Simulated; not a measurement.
Single-point calculation, with input and output: CH9N3Ti

CH9N3Ti, multiplicity 5, SMILES [CH3][Ti]([NH2])([NH2])[NH2], computed with UKS B2PLYP/def2-SVPD.

Some settings of this run were made unusual or wrong on purpose. The geometry comes from this level: PBE0-D4/def2-TZVP. Figures and captions count atoms from 1; the log counts them from 0 in places.

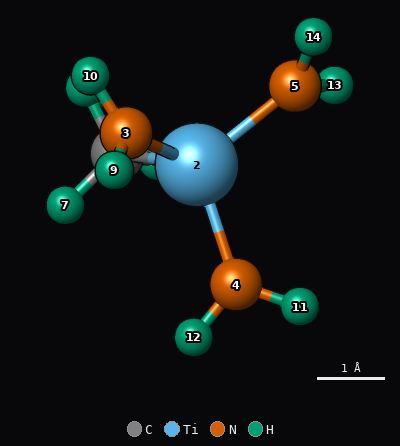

The structure as given in the input (ball-and-stick view, seen at a tilt; atoms are numbered from 1 in the order of the input). Sticks mark near contacts.

Input
```yaml
crystal:
  periodic: [false, false, false]
  atoms:
    - {symbol: C, position_ang: [-1.453078, 1.128708, -0.082336]}
    - {symbol: Ti, position_ang: [0.192043, -0.152368, 0.013241]}
    - {symbol: N, position_ang: [1.338511, 0.472394, 1.373545]}
    - {symbol: N, position_ang: [-0.440437, -1.883994, 0.408928]}
    - {symbol: N, position_ang: [1.055333, -0.117928, -1.662657]}
    - {symbol: H, position_ang: [-2.070433, 0.897605, -0.957114]}
    - {symbol: H, position_ang: [-2.073348, 1.025848, 0.814583]}
    - {symbol: H, position_ang: [-1.124987, 2.171072, -0.157262]}
    - {symbol: H, position_ang: [1.672139, -0.042855, 2.174871]}
    - {symbol: H, position_ang: [1.653819, 1.432391, 1.425617]}
    - {symbol: H, position_ang: [-0.284647, -2.727093, -0.123824]}
    - {symbol: H, position_ang: [-1.063531, -2.075659, 1.182717]}
    - {symbol: H, position_ang: [0.563653, -0.263947, -2.534810]}
    - {symbol: H, position_ang: [2.022062, 0.106825, -1.846599]}
basis:
  gaussian: {orbitals: def2-SVPD}
magnetization: {spin_polarized: true, initial_magnetization: 4}
hamiltonian: {xc: {name: B2PLYP}}
output: {forces: true}
```

Machine: 4 threads of Arm Neoverse V1, 23 GiB of memory available, shared host.

Command:
```bash
dft run in.yaml --threads 4 --pin off --events-out ev --progress --plain --max-ram 11315MiB
```

Log
```
Functional definition: B2PLYP
  name "B2PLYP"
  cite "Grimme, J. Chem. Phys. 124, 034108 (2006) doi:10.1063/1.2148954"
  cite "Becke, Phys. Rev. A 38, 3098 (1988) doi:10.1103/PhysRevA.38.3098"
  cite "Lee, Yang & Parr, Phys. Rev. B 37, 785 (1988) doi:10.1103/PhysRevB.37.785"
  parameter a = 0.53
  parameter c = 0.27
  exchange = (1 - a)*b88_x + a*exact_x
  correlation = (1 - c)*lyp_c + c*(mp2_os + mp2_ss)
1853 factors; integrals over basis functions are off by at most 1.2e-3 eV
mean field evaluation 1: about -28725.1763 eV, gradient 4.9e1 eV
mean field evaluation 2: about -28725.3746 eV, gradient 4.9e1 eV
mean field evaluation 4: about -28734.2722 eV, gradient 1.9e1 eV
mean field evaluation 8: about -28736.1775 eV, gradient 1.1e0 eV
mean field evaluation 16: about -28736.1984 eV, gradient 2.5e-1 eV
mean field evaluation 32: about -28736.3469 eV, gradient 1.9e0 eV
mean field evaluation 64: about -28736.3999 eV, gradient 1.3e0 eV
mean field -28736.43999297 eV, -1056.0446914832 hartree, gradient 2.6e-6 eV, S^2 6.010347; 8 other end points of the search recorded, 0 dependent functions left out
9 core orbitals not correlated: weight in the atoms' cores, before any rotation towards them, 1.000 or more for the frozen orbitals, at most 0.000 for the correlated occupied ones
reference -28736.44022754 eV, -1056.0447001033 hartree; 22, 18 occupied and 155, 159 virtual orbitals, 1853 factors
second order -31.38237670 eV of doubles, -0.00000000 eV of singles
the calculation of the forces begins
Total energy: -28744.91346925 eV, -1056.3560859928 hartree
Atom 0 at    -1.453078     1.128708    -0.082336 Å, force    -3.923281     2.857640    -0.266565 eV/Å
Atom 1 at     0.192043    -0.152368     0.013241 Å, force    -1.140853    -0.740441     3.377036 eV/Å
Atom 2 at     1.338511     0.472394     1.373545 Å, force     1.221730     1.033648     1.225803 eV/Å
Atom 3 at    -0.440437    -1.883994     0.408928 Å, force    -0.913488    -1.368056     0.254871 eV/Å
Atom 4 at     1.055333    -0.117928    -1.662657 Å, force     1.772943     0.245825    -4.436987 eV/Å
Atom 5 at    -2.070433     0.897605    -0.957114 Å, force     0.292673    -0.637927    -0.312051 eV/Å
Atom 6 at    -2.073348     1.025848     0.814583 Å, force     0.374643    -0.525496     0.497408 eV/Å
Atom 7 at    -1.124987     2.171072    -0.157262 Å, force     0.865435    -0.016442     0.012577 eV/Å
Atom 8 at     1.672139    -0.042855     2.174871 Å, force     0.343175    -0.048188     0.200777 eV/Å
Atom 9 at     1.653819     1.432391     1.425617 Å, force     0.276640     0.333828     0.485540 eV/Å
Atom 10 at    -0.284647    -2.727093    -0.123824 Å, force     0.091499    -0.534204     0.100045 eV/Å
Atom 11 at    -1.063531    -2.075659     1.182717 Å, force    -0.328515    -0.490187     0.124027 eV/Å
Atom 12 at     0.563653    -0.263947    -2.534810 Å, force     0.126529     0.041565    -0.910813 eV/Å
Atom 13 at     2.022062     0.106825    -1.846599 Å, force     0.940871    -0.151563    -0.351667 eV/Å
Dipole moment:    -0.076985     0.520690    -1.024704 e Å
```

Outcome

| quantity | value |
| --- | --- |
| outcome | converged |
| total energy | −28744.9135 eV |
| mean-field energy | −28736.4402 eV |
| ⟨S²⟩ | 6.010 |
| SCF solution under orbital rotations | stable |
| largest force (length of the vector) | 4.861 eV/Å |
| dipole moment | 5.53 D |
| wall time | 62 s (CPU time 4 min) |
| peak memory | 1.1 GiB |

Diagnosis

A setting was made wrong on purpose: spin. The program still converged; that alone doesn't make its numbers results for the intended system.
